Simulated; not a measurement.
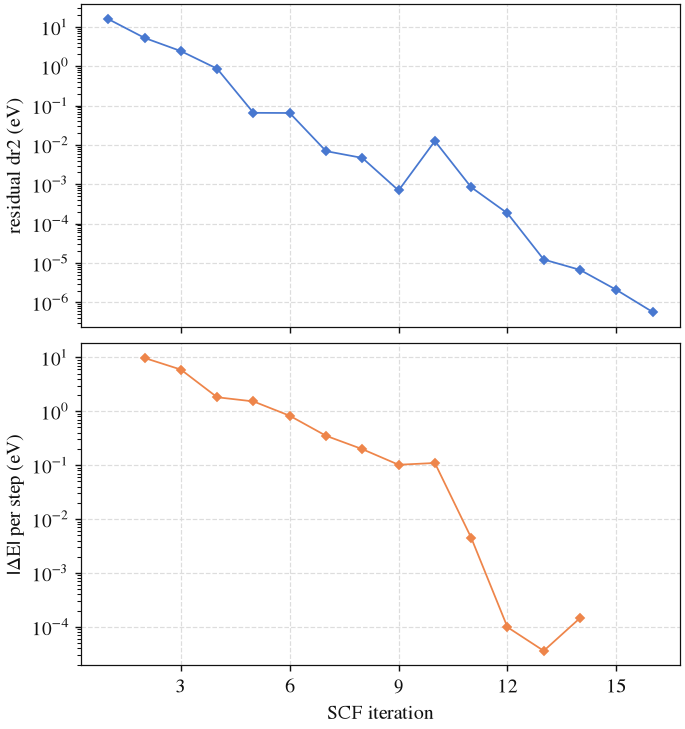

The plot shows the SCF iterations of a calculation: density residual dr2, step-to-step change of the Harris–Foulkes energy. Energy differences below 3 × 10⁻⁶ eV aren't drawn. dr2 is the charge part; the magnetisation has a residual of its own.

GdLu2Zn6 (18 atoms in the cell); DFT PBEsol, scalar-relativistic, plane waves, PAW; cutoff 420 eV, 4×4×4 k-mesh, Gaussian smearing of 0.05 eV, collinear spins.

Question: Did the calculation converge?

Answer: It did not finish: the time limit cut it off after 16 iterations. The residual is still falling at the last step (down to 6 × 10⁻⁷). The program keeps the magnetisation out of the quasi-Newton mixer until iteration 8 and then restarts the mixer with it. From the first spectrum the program read the system as a metal and chose the Kerker preconditioner.

Cost: the PBEsol cell relaxation behind this (18 atoms in its input) was stopped at its time limit after 2.4 min of wall time on 8 threads of Arm Neoverse V2, with a peak memory of 4.3 GiB. The host was shared, so the time is rough. The program was a development build.
